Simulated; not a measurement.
## Fe in P-1, not its usual structure: parallel and opposed starts

A self-consistent run ends on one state, which hangs on the start. Several orders of Fe in P-1, not its usual structure are therefore started and their energies compared.

Main program and level: unnamed code; PBEsol; plane-wave spin-polarised DFT, collinear, PAW, self-consistent single point; PAW set soft_1.

This is not the structure that Fe takes at ambient pressure and room temperature (bcc); it is a model or a phase of other conditions.

## Step 1: The structure

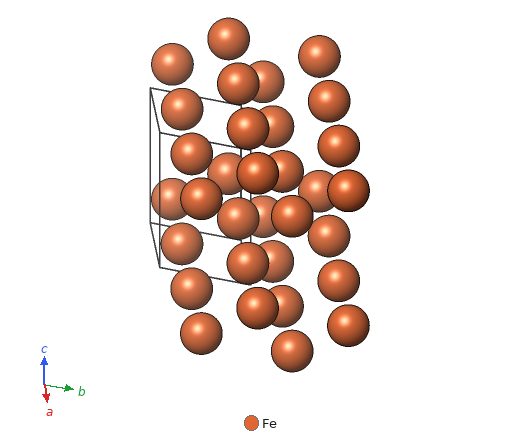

The cell as given, from a free direction (iron orange). 4×2×2 cells are drawn.

## Step 2: Run 1 (ferro ++)

The first start has every moment pointing the same way.

Contents of input.yaml:

```yaml
crystal:
  lattice:
    - [2.4153734936, 0.0, 0.0]
    - [1.2012560615, 2.3586740141, 0.0]
    - [0.0072576999, -0.0001609533, 4.2730867543]
  atoms:
    - { symbol: Fe, position: [0.86300463, 0.77051534, 0.7500009], spin: 2.8 }
    - { symbol: Fe, position: [0.13699537, 0.22948466, 0.24999909], spin: 2.8 }
magnetization:
  spin_polarized: true
kpoints:
  mp_grid: { grid: [18, 16, 10] }
hamiltonian:
  xc: pbesol
  pseudopotentials: { kind: paw, paw: { folder: soft_1 }, xc_functional: pbe }
scf:
  occupations: { method: fermi_dirac, width: 0.1 }
  lower_state_search: "off"
checkpoint:
  write: ground.run
  compress: false
  write_wavefunctions: false
  write_every: 100000
```

Launch:

```bash
dft run input.yaml --threads 4 --pin off --max-ram 8192MiB --backend cpu --events-out ev --progress --plain --runs-dir out
```

Numbers of over 12 decimals in the logs are rounded to 6 here.

Log:

```text
Engine: dft, aarch64-unknown-linux-gnu
Pseudopotentials: kind: paw
Pseudopotential: Fe, paw, valence charge 16, recommended cutoff 420 eV (normal), soft_1/Fe.paw
Functional definition: PBEsol
  exchange = pbesol_x
  correlation = pbesol_c
Crystal: 2 atoms, lattice volume = 24.344 Å³
Basis set: ecut = 420 eV, 467 PW (Γ)
Bands: 23, of which v1, the nominal top of the filled ones, is band 16 counted from 1 (15 counted from 0)
Symmetry: 2 space group operations
Space group: P-1 (ITA 2), of the structure as read, at distance tolerance 2.9e-5 Å
Magnetic group: BNS 2.4 (UNI 4), of the structure as read, at distance tolerance 2.9e-5 Å
k-points: 1444 of 2880
Non-local potential: Fe, projectors of the file, l = 0: 3, l = 1: 2, l = 2: 3, l = 3: 1
PAW form: soft (Blöchl's): semilocal exchange-correlation on the pseudo side does not see the compensation charge
PAW frozen core: Fe, regenerated for the run's functional, and the local potential with it (the file was generated under x = pbe(κ = 0.804, μ = 0.219515), c = pbe(β = 0.066725))
PAW one-centre angular grid: Fe, 590 points (default); XC on 64 Gauss nodes
Initial density: superposition of atomic densities (chi_scale 0.1, normalization cell)
Starting moments: Σ|m| = 5.6 μB on 2 of 2 sites
Initial wavefunctions: pseudopotential atomic-orbital guess
Functional: x = pbesol(κ = 0.804, μ = 0.123457), c = pbesol(β = 0.046)
iter 1 solved again at ethr=1.58e-3 eV; its pass at ethr=3.10e-3 eV (dr2=5.05e-1 eV) is discarded
SCF iter   1: F=—  HF=-8897.040101 eV  |F-HF|=—  |Δ(HF+E_count)|=         —  Δρ=4.34e-2 (↑4.34e-2 ↓3.08e-2)  dr2=5.06e-1  dr2_m=1.34e-1  M=5.024 μB ∫|m|=5.049 μB  β_m=0.30  ethr=1.58e-3  ⟨swp⟩=1.0  Hψ=326920  notcnv=0
preconditioner: auto → none  [metal: Δε(μ)=0.002 eV  Ē_g=8.361 eV  σ=0.100 eV  W_gap=0.00  n_scr=4 (ndim 8)  ℏωp=30.1 eV  f_vac=0.000  D(μ)=2.48/eV (n_scr^D=34)  sad-step TF]
SCF iter   2: F=—  HF=-8897.114537 eV  |F-HF|=—  |Δ(HF+E_count)|=   7.44e-2  Δρ=2.15e-2 (↑1.87e-2 ↓2.15e-2)  dr2=9.75e-2  dr2_m=5.42e-2  M=5.045 μB ∫|m|=5.093 μB  β_m=0.30  ethr=1.58e-3  ⟨swp⟩=2.3  Hψ=96860  notcnv=0
SCF iter   3: F=—  HF=-8897.164940 eV  |F-HF|=—  |Δ(HF+E_count)|=   5.04e-2  Δρ=1.45e-2 (↑9.24e-3 ↓1.45e-2)  dr2=1.09e-2  dr2_m=2.83e-2  M=5.043 μB ∫|m|=5.113 μB  β_m=1.00  ethr=3.05e-4  ⟨swp⟩=2.0  Hψ=88643  notcnv=0
SCF iter   4: F=—  HF=-8897.237572 eV  |F-HF|=—  |Δ(HF+E_count)|=   7.26e-2  Δρ=4.41e-3 (↑4.41e-3 ↓2.97e-3)  dr2=8.03e-4  dr2_m=2.69e-3  M=5.007 μB ∫|m|=5.144 μB  β_m=1.00  ethr=3.42e-5  ⟨swp⟩=2.0  Hψ=131712  notcnv=0  defer=25
SCF iter   5: F=—  HF=-8897.249259 eV  |F-HF|=—  |Δ(HF+E_count)|=   1.17e-2  Δρ=2.34e-3 (↑2.34e-3 ↓8.05e-4)  dr2=7.22e-4  dr2_m=3.62e-4  M=5.002 μB ∫|m|=5.159 μB  β_m=1.00  ethr=2.51e-6  ⟨swp⟩=2.0  Hψ=113623  notcnv=0  defer=25
SCF iter   6: F=—  HF=-8897.257355 eV  |F-HF|=—  |Δ(HF+E_count)|=   8.10e-3  Δρ=9.91e-4 (↑9.91e-4 ↓4.20e-4)  dr2=1.78e-4  dr2_m=6.84e-5  M=5.003 μB ∫|m|=5.165 μB  β_m=0.30  ethr=2.26e-6  ⟨swp⟩=2.0  Hψ=88393  notcnv=0  defer=25
Mixer restart at iter 6: flushing history
spin-set hold released at iteration 6 (site moments contracting): the magnetisation degrees of freedom join the quasi-Newton model from the next iteration; the mixer history was flushed
SCF iter   7: F=—  HF=-8897.262515 eV  |F-HF|=—  |Δ(HF+E_count)|=   5.16e-3  Δρ=7.54e-4 (↑7.54e-4 ↓5.60e-4)  dr2=4.21e-5  dr2_m=7.92e-5  M=5.005 μB ∫|m|=5.169 μB  β_m=0.65  ethr=5.56e-7  ⟨swp⟩=2.0  Hψ=92964  notcnv=0  defer=25
SCF iter   8: F=—  HF=-8897.267970 eV  |F-HF|=—  |Δ(HF+E_count)|=   5.45e-3  Δρ=1.20e-3 (↑1.20e-3 ↓3.19e-4)  dr2=2.44e-4  dr2_m=8.50e-5  M=5.014 μB ∫|m|=5.181 μB  β_m=0.62  ethr=1.31e-7  ⟨swp⟩=2.1  Hψ=116176  notcnv=0  defer=25
SCF iter   9: F=—  HF=-8897.267930 eV  |F-HF|=—  |Δ(HF+E_count)|=   3.93e-5  Δρ=5.52e-4 (↑1.75e-4 ↓5.52e-4)  dr2=6.68e-5  dr2_m=1.53e-5  M=5.012 μB ∫|m|=5.180 μB  β_m=0.67  ethr=1.31e-7  ⟨swp⟩=2.0  Hψ=116963  notcnv=0  defer=25
SCF iter  10: F=—  HF=-8897.267927 eV  |F-HF|=—  |Δ(HF+E_count)|=   3.47e-6  Δρ=1.73e-4 (↑9.79e-5 ↓1.73e-4)  dr2=9.05e-7  dr2_m=4.03e-6  M=5.013 μB ∫|m|=5.182 μB  β_m=0.83  ethr=1.31e-7  ⟨swp⟩=2.1  Hψ=88268  notcnv=0  defer=26
SCF iter  11: F=—  HF=-8897.267929 eV  |F-HF|=—  |Δ(HF+E_count)|=   1.79e-6  Δρ=4.55e-5 (↑4.55e-5 ↓4.11e-5)  dr2=1.04e-8  dr2_m=4.10e-7  M=5.014 μB ∫|m|=5.183 μB  β_m=0.92  ethr=3.13e-10  ⟨swp⟩=1.4  Hψ=195403  notcnv=0
SCF iter  12: F=-8897.267929 eV  HF=-8897.267929 eV  |F-HF|=3.06e-10  |Δ(HF+E_count)|=   1.31e-7  Δρ=7.07e-6 (↑5.49e-6 ↓7.07e-6)  dr2=1.98e-9  dr2_m=7.47e-9  M=5.014 μB ∫|m|=5.183 μB  ethr=3.24e-11  ⟨swp⟩=3.1  Hψ=165596  notcnv=0
SCF 1 converged in 12 iterations: F = -8897.267929 eV  dr2 = 1.98e-9
  greatest PAW one-centre occupation: 1.001 electrons in one spin orbital (limit 2), on the Fe atom at site 1 (counted from 0), in its partial waves of l = 1
SCF converged after 12 iterations
Magnetization: 5.0144 μB (18.5072 up, 13.4928 down)
Absolute magnetization: 5.1833 μB (∫|ρ↑−ρ↓|, with the PAW one-centre terms)
Spin contamination: 0.0751 ħ² per cell (⟨S²⟩ above its minimum at these occupations)
Per-site moments (μB) at R_I (Å): [(2.514585, 0.99634156611), (2.514585, 0.99634156611)]
Free energy (F): -8897.267929 eV
Harris-Foulkes:  -8897.267929 eV  (|F-HF|=3.06e-10)
Internal energy: -8897.193629 eV  (E = F + TS)
E sigma→0 (E₀):  -8897.230779 eV
Entropy (-TS):   -0.074300 eV (-37.150 meV/atom)
Fermi energy:    16.972676 eV
--- Per-component energies (eV) ---
  E_band       = -470.868476
  E_kinetic    = 658.092053
  E_local      = -4408.070246  (includes V_loc(G=0)·N_el)
  E_nonlocal   = 584.201647
  E_hartree    = 1812.964956
  E_xc         = -218.407960
  E_vxc        = -281.649397  (∫ρ·V_xc dr)
  E_paw        = -2702.263011  (= ΣΔE_a)
  E_vpaw       = -649.371680  (= ΣTr[D̂ρ^β])
  E_aug_tail   = -0.001858  (compensation charges beyond the density's cutoff)
  E_ewald      = -4624.067613
  E_core_change = 0.358404  (= ΣΔE_core)
  E_smearing   = -0.074300  (= −TS)
  E_closure    = 0.000000  (closes the sum)
  Σ components = -8897.267929   (vs F -8897.267929, Δ=0.00e0)
```

It took 22 s on 4 threads of Arm Neoverse V2, shared host; peak memory 1.2 GiB; 85 s of CPU time.

The column dr2 measures how far the density is from self-consistency, as an energy; F and HF (Harris–Foulkes) agree once it is small.

Site moment by atom:

```
atom  site moment (μB)
 Fe1              2.51
 Fe2              2.51
```

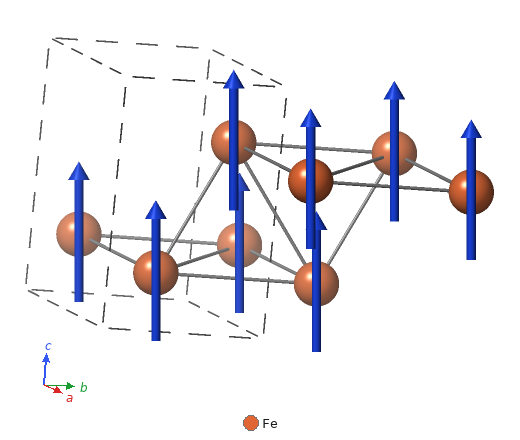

Site moment as arrows, the longest 2.51 μB. Up and down stand for the sign. Arrows give size and sign along the axis of quantisation, drawn up and down the page. 2×2×1 cells are drawn.

The run ends ferromagnetic, with moments up to 2.51 μB.

## Step 3: Order 2, typed as antiferro q=(1/2,1/2,1/2) +−+−

Wavevectors q are in fractions of the reciprocal vectors of the first cell as typed.

Now an order with opposed moments, at the same cutoff and smearing.

This order needs a doubled cell of 4 atoms.

input.yaml, the sections that differ from step 2:

```yaml
crystal:
  lattice:
    - [4.8307469872, 0.0, 0.0]
    - [3.6166295551, 2.3586740141, 0.0]
    - [2.4226311935, -0.0001609533, 4.2730867543]
  atoms:
    - { symbol: Fe, position: [0.671244195, 0.77051534, 0.7500009], spin: 2.8 }
    - { symbol: Fe, position: [0.171244195, 0.77051534, 0.7500009], spin: -2.8 }
    - { symbol: Fe, position: [0.82875581, 0.22948466, 0.24999909], spin: 2.8 }
    - { symbol: Fe, position: [0.32875581, 0.22948466, 0.24999909], spin: -2.8 }
kpoints:
  mp_grid: { grid: [15, 16, 9] }
# magnetization, hamiltonian, scf, checkpoint: as in step 2
```

Log:

```text
[...]
Crystal: 4 atoms, lattice volume = 48.688 Å³
Basis set: ecut = 420 eV, 951 PW (Γ)
Bands: 46, of which v1, the nominal top of the filled ones, is band 32 counted from 1 (31 counted from 0)
[... 1 set-up line left out ...]
[...]
k-points: 1081 of 2160
[...]
Starting moments: Σ|m| = 11.2 μB on 4 of 4 sites
Starting magnetic order: antiferromagnet; a translation exchanges its spin sublattices: spin-degenerate at every k-point
[...]
SCF iter   1: F=—  HF=-17793.985847 eV  |F-HF|=—  |Δ(HF+E_count)|=         —  Δρ=6.44e-2 (↑6.44e-2 ↓6.44e-2)  dr2=1.86e0  dr2_m=1.20e0  M=0.000 μB ∫|m|=9.034 μB  β_m=0.30  ethr=2.89e-3  ⟨swp⟩=1.9  Hψ=218831  notcnv=0
[...]
spin=Collinear: Kerker preconditioning applied to the charge; magnetization (m = ρ↑ − ρ↓) channel mixes plain (no charge-response kernel on spin).
SCF iter   2: F=—  HF=-17793.901234 eV  |F-HF|=—  |Δ(HF+E_count)|=   8.46e-2  Δρ=3.96e-2 (↑3.96e-2 ↓3.96e-2)  dr2=3.02e-1  dr2_m=5.91e-1  M=0.000 μB ∫|m|=9.002 μB  β_m=0.30  ethr=2.89e-3  ⟨swp⟩=3.1  Hψ=80255  notcnv=0  defer=1
[...]
SCF iter  17: F=-17794.092589 eV  HF=-17794.092589 eV  |F-HF|=5.38e-9  |Δ(HF+E_count)|=   1.85e-8  Δρ=3.04e-6 (↑3.04e-6 ↓3.04e-6)  dr2=5.17e-9  dr2_m=7.43e-10  M=0.000 μB ∫|m|=8.165 μB  ethr=1.15e-10  ⟨swp⟩=1.0  Hψ=119886  notcnv=0
SCF 1 converged in 17 iterations: F = -17794.092589 eV  dr2 = 5.17e-9
[...]
SCF converged after 17 iterations
an eigenvalue changed by more than its tolerance at an iteration that met the thresholds in force, so the SCF went on 1 time: the last check found none over its tolerance
Magnetization: 0.0000 μB (32.0000 up, 32.0000 down)
Absolute magnetization: 8.1647 μB (∫|ρ↑−ρ↓|, with the PAW one-centre terms)
[...]
Per-site moments (μB) at R_I (Å): [(1.958787, 0.996342), (-1.958787, 0.996342), (1.958787, 0.996342), (-1.958787, 0.996342)]
Free energy (F): -17794.092589 eV
[...]
Internal energy: -17793.886111 eV  (E = F + TS)
E sigma→0 (E₀):  -17793.989350 eV
Entropy (-TS):   -0.206479 eV (-51.620 meV/atom)
Fermi energy:    17.067758 eV
[...]
```

The job ended after 52 s (4 threads; peak memory 2.5 GiB; 3.4 min of CPU time).

Site moment by atom:

```
atom  site moment (μB)
 Fe1              1.96
 Fe2             -1.96
 Fe3              1.96
 Fe4             -1.96
```

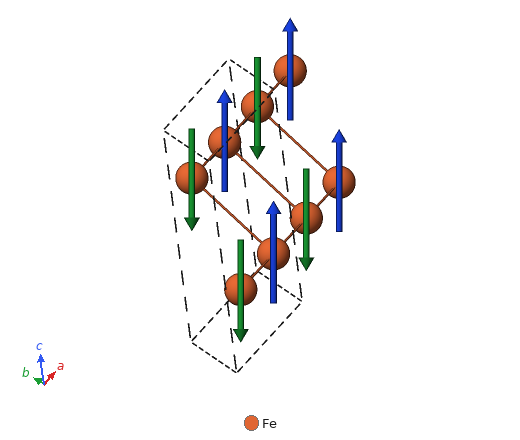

Site moment as arrows, the longest 1.96 μB. Up and down stand for the sign. Arrows give size and sign along the axis of quantisation, drawn up and down the page. The two directions have two colours. 2×1×1 cells are drawn.

The run ends antiferromagnetic, with moments up to 1.96 μB, 111 meV an atom above the first run in free energy.

## Step 4: Run 3 (antiferro +−)

A self-consistent run from these starting moments shows which magnetic state they lead to.

input.yaml, the sections that differ from step 3:

```yaml
crystal:
  lattice:
    - [2.4153734936, 0.0, 0.0]
    - [1.2012560615, 2.3586740141, 0.0]
    - [0.0072576999, -0.0001609533, 4.2730867543]
  atoms:
    - { symbol: Fe, position: [0.86300463, 0.77051534, 0.7500009], spin: 2.8 }
    - { symbol: Fe, position: [0.13699537, 0.22948466, 0.24999909], spin: -2.8 }
kpoints:
  mp_grid: { grid: [18, 16, 10] }
# magnetization, hamiltonian, scf, checkpoint: as in step 3
```

Log:

```text
[...]
Crystal: 2 atoms, lattice volume = 24.344 Å³
Basis set: ecut = 420 eV, 467 PW (Γ)
Bands: 23, of which v1, the nominal top of the filled ones, is band 16 counted from 1 (15 counted from 0)
Symmetry: 1 space group operations
[...]
k-points: 1444 of 2880 (time reversal used)
[...]
Starting moments: Σ|m| = 5.6 μB on 2 of 2 sites
[...]
Magnetization: -0.0000 μB (16.0000 up, 16.0000 down)
Absolute magnetization: 4.2276 μB (∫|ρ↑−ρ↓|, with the PAW one-centre terms)
[...]
Per-site moments (μB) at R_I (Å): [(2.038992, 0.99634156611), (-2.039013, 0.99634156611)]
Free energy (F): -8897.125136 eV
[...]
Internal energy: -8897.030239 eV  (E = F + TS)
E sigma→0 (E₀):  -8897.077687 eV
Entropy (-TS):   -0.094897 eV (-47.448 meV/atom)
Fermi energy:    16.991948 eV
[...]
[key lines of the parts left out:]
SCF converged after 17 iterations
```

Elapsed: 55 s, on 4 threads; peak memory 1.6 GiB.

Site moment by atom:

```csv
atom,site moment (μB)
Fe1,2.04
Fe2,-2.04
```

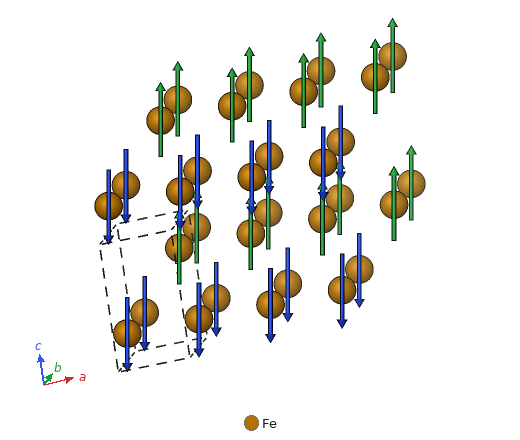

Site moment as arrows, the longest 2.04 μB. Up and down stand for the sign. Arrows give size and sign along the axis of quantisation, drawn up and down the page. The two directions have two colours. 4×2×2 cells are drawn.

The run ends antiferromagnetic, with moments up to 2.04 μB, 71.4 meV an atom above the first run in free energy.

## Step 5: Start 4: antiferro q=(0,1/2,1/2) +−−+

A self-consistent run from these starting moments shows which magnetic state they lead to.

The cell is doubled to 4 atoms to hold this order.

input.yaml, the sections that differ from step 4:

```yaml
crystal:
  lattice:
    - [2.4153734936, 0.0, 0.0]
    - [2.402512123, 4.7173480282, 0.0]
    - [1.2085137614, 2.3585130608, 4.2730867543]
  atoms:
    - { symbol: Fe, position: [0.86300463, 0.01025722, 0.7500009], spin: 2.8 }
    - { symbol: Fe, position: [0.86300463, 0.51025722, 0.7500009], spin: -2.8 }
    - { symbol: Fe, position: [0.13699537, 0.989742785, 0.24999909], spin: -2.8 }
    - { symbol: Fe, position: [0.13699537, 0.489742785, 0.24999909], spin: 2.8 }
kpoints:
  mp_grid: { grid: [18, 9, 9] }
# magnetization, hamiltonian, scf, checkpoint: as in step 4
```

Log:

```text
[...]
Crystal: 4 atoms, lattice volume = 48.688 Å³
Basis set: ecut = 420 eV, 927 PW (Γ)
Bands: 46, of which v1, the nominal top of the filled ones, is band 32 counted from 1 (31 counted from 0)
[... 1 set-up line left out ...]
[...]
k-points: 730 of 1458
[...]
Starting moments: Σ|m| = 11.2 μB on 4 of 4 sites
[...]
Absolute magnetization: 8.4831 μB (∫|ρ↑−ρ↓|, with the PAW one-centre terms)
[...]
Per-site moments (μB) at R_I (Å): [(2.035254, 0.99634156611), (-2.035254, 0.99634156611), (-2.035254, 0.99634156611), (2.035254, 0.99634156611)]
Free energy (F): -17794.327557 eV
[...]
Internal energy: -17794.148469 eV  (E = F + TS)
E sigma→0 (E₀):  -17794.238013 eV
Entropy (-TS):   -0.179088 eV (-44.772 meV/atom)
Fermi energy:    17.027050 eV
[...]
[key lines of the parts left out:]
SCF converged after 16 iterations
Magnetization: 0.0000 μB (32.0000 up, 32.0000 down)
```

Elapsed: 28 s, on 4 threads; peak memory 1.8 GiB; 1.9 min of CPU time.

The run ends antiferromagnetic, with moments up to 2.04 μB, 52.1 meV an atom above the first run in free energy.

## Step 6: Run 5 (antiferro q=(0,0,1/2) +−+−)

The cell is doubled to 4 atoms to hold this order.

This run holds the same structure in another cell (b 5.294 → 2.647 Å, c 5.028 → 8.546 Å, α 58.2 → 90.0°, β 76.1 → 89.9°).

input.yaml, the sections that differ from step 5:

```yaml
crystal:
  lattice:
    - [2.4153734936, 0.0, 0.0]
    - [1.2012560615, 2.3586740141, 0.0]
    - [0.0145153998, -0.0003219066, 8.5461735086]
  atoms:
    - { symbol: Fe, position: [0.86300463, 0.77051534, 0.37500045], spin: 2.8 }
    - { symbol: Fe, position: [0.86300463, 0.77051534, 0.87500045], spin: -2.8 }
    - { symbol: Fe, position: [0.13699537, 0.22948466, 0.124999545], spin: 2.8 }
    - { symbol: Fe, position: [0.13699537, 0.22948466, 0.624999545], spin: -2.8 }
kpoints:
  mp_grid: { grid: [18, 16, 5] }
# magnetization, hamiltonian, scf, checkpoint: as in step 5
```

Log:

```text
[...]
Crystal: 4 atoms, lattice volume = 48.688 Å³
Basis set: ecut = 420 eV, 945 PW (Γ)
Bands: 46, of which v1, the nominal top of the filled ones, is band 32 counted from 1 (31 counted from 0)
[... 1 set-up line left out ...]
[...]
k-points: 722 of 1440
[...]
Starting moments: Σ|m| = 11.2 μB on 4 of 4 sites
[...]
Absolute magnetization: 9.1285 μB (∫|ρ↑−ρ↓|, with the PAW one-centre terms)
[...]
Per-site moments (μB) at R_I (Å): [(2.202716, 0.99634156611), (-2.202716, 0.99634156611), (2.202716, 0.99634156611), (-2.202716, 0.99634156611)]
Free energy (F): -17794.444862 eV
[...]
Internal energy: -17794.251172 eV  (E = F + TS)
E sigma→0 (E₀):  -17794.348017 eV
Entropy (-TS):   -0.193690 eV (-48.423 meV/atom)
Fermi energy:    17.024227 eV
[...]
[key lines of the parts left out:]
SCF converged after 15 iterations
Magnetization: 0.0000 μB (32.0000 up, 32.0000 down)
```

Run time: 26 s. Hardware: 4 threads; peak memory 1.8 GiB; 1.7 min of CPU time.

The run ends antiferromagnetic, with moments up to 2.20 μB, 22.7 meV an atom above the first run in free energy.

## Step 7: Energies of the orders

Lowest of the starts tried; no proof of the ground state. Ranking, by row:

```
                   typed order        final state  order kept  energy over the lowest (meV an atom)  energy (meV a magnetic atom)  largest moment (μB)  net moment (μB a cell)  atoms
                      ferro ++      ferromagnetic         yes                                     0                             0                2.515                   5.014      2
    antiferro q=(0,0,1/2) +-+-  antiferromagnetic         yes                                 22.75                         22.75                2.203                       0      4
  antiferro q=(0,1/2,1/2) +--+  antiferromagnetic         yes                                 52.08                         52.08                2.035                       0      4
                  antiferro +-  antiferromagnetic         yes                                  71.4                          71.4                2.039                       0      2
antiferro q=(1/2,1/2,1/2) +-+-  antiferromagnetic         yes                                 110.8                         110.8                1.959                       0      4
```

## Step 8: Outcome

```json
{"lowest state found": "ferromagnetic (typed ferro ++)", "largest site moment in that state": "2.51 μB", "net moment a cell in that state": "5.01 μB", "next state": "antiferromagnetic, 22.7 meV a magnetic atom higher"}
```

**Reading.** Of the runs that finished, the ferromagnetic state from the start «ferro ++» lies lowest, with moments up to 2.51 μB, 23 meV a magnetic atom below the next, an antiferromagnetic state. These are free energies at a smearing of 0.1 eV.

Caveats: The k meshes of the cells are not all equivalent, which blurs small differences. Only free energies at a smearing of 0.1 eV are compared; with states at the Fermi level the differences shift at zero width. Only the starts of this study were tried, which is no proof of the ground state: further patterns and wavevectors are not in the ranking. The cell is a computed entry of a database, at its computed volume; whether it is the phase that this substance takes at low temperature was not checked, so the results belong to this structure alone. The program's own search for lower states was off in the run that this rests on.

[Logs and program files are shortened in this print: banners, set-up blocks, solver, clock and traceback lines can be left out without a mark of their own.]

[Logs are printed without paths, hosts, clocks, repeated set-up lines and the standing remarks that a program may print on its own settings, such as how far it seeks lower states.]

[Hosts, paths, dates, database ids (printed as entryN), source tags and the programs' standing remarks are cut or masked in the printed files.]

[Where a cell is said to come from a database of computed structures, the database is the Materials Project.]
